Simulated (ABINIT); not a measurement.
# BP, AlP, GaP and InP side by side

BP, AlP, GaP and InP in one structure type (F4̄3m), each computed with PBE in ABINIT. They differ in one element alone, B, Al, Ga and In, which stand in one column of the periodic table. Each panel has its zero at its own valence-band top.

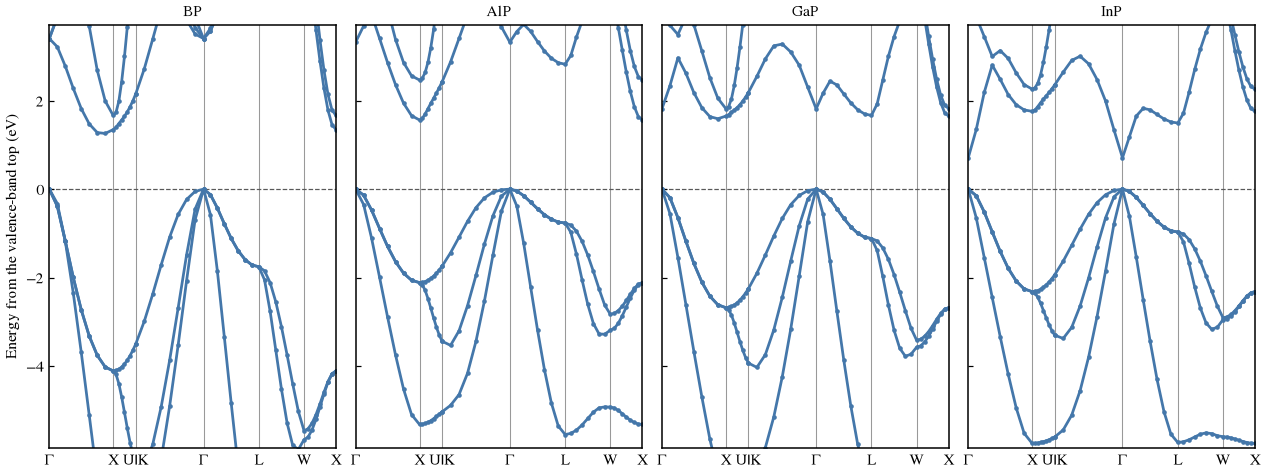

| compound | a (Å) | gap on the path (eV) | kind | valence top | conduction bottom |
| --- | --- | --- | --- | --- | --- |
| BP | 4.54 | 1.26 | indirect | Γ | between X and Γ (about 12 % of the way from X) |
| AlP | 5.45 | 1.56 | indirect | Γ | X |
| GaP | 5.45 | 1.59 | indirect | Γ | between X and Γ (about 12 % of the way from X) |
| InP | 5.86 | 0.71 | direct | Γ | Γ |

The gap doesn't follow the column: BP has 1.26 eV, AlP has 1.56 eV, GaP has 1.59 eV and InP has 0.71 eV. BP is indirect, AlP is indirect, GaP is indirect and InP is direct. Spin–orbit coupling is left out, which matters most for the heaviest of them.

Measured cost of this study's runs, whether or not they are used above (ABINIT, PBE, 2 atoms), on shared hosts:

| run | formula | k-mesh | cutoff | hardware | wall time |
| --- | --- | --- | --- | --- | --- |
| SCF | BP | 8×8×8 | 34 Ha | 4 MPI ranks of Intel Xeon 6975P-C (Granite Rapids) | 3.3 s |
| bands | BP | – | 34 Ha | 4 MPI ranks of Intel Xeon 6975P-C (Granite Rapids) | 3.1 s |
| SCF | AlP | 6×6×6 | 18 Ha | 1 thread of Arm Neoverse V2 | 4 s |
| bands | AlP | – | 18 Ha | 1 thread of Arm Neoverse V2 | 7.1 s |
| SCF | GaP | 6×6×6 | 36 Ha | 4 MPI ranks of Intel Xeon 6975P-C (Granite Rapids) | 8.4 s |
| bands | GaP | – | 36 Ha | 4 MPI ranks of Intel Xeon 6975P-C (Granite Rapids) | 10 s |
| SCF | InP | 6×6×6 | 31 Ha | 1 thread of Arm Neoverse V2 | 17 s |
| bands | InP | – | 31 Ha | 1 thread of Arm Neoverse V2 | 33 s |

Each time is that of one step. Some steps read the files of earlier runs, which need not all be listed here.
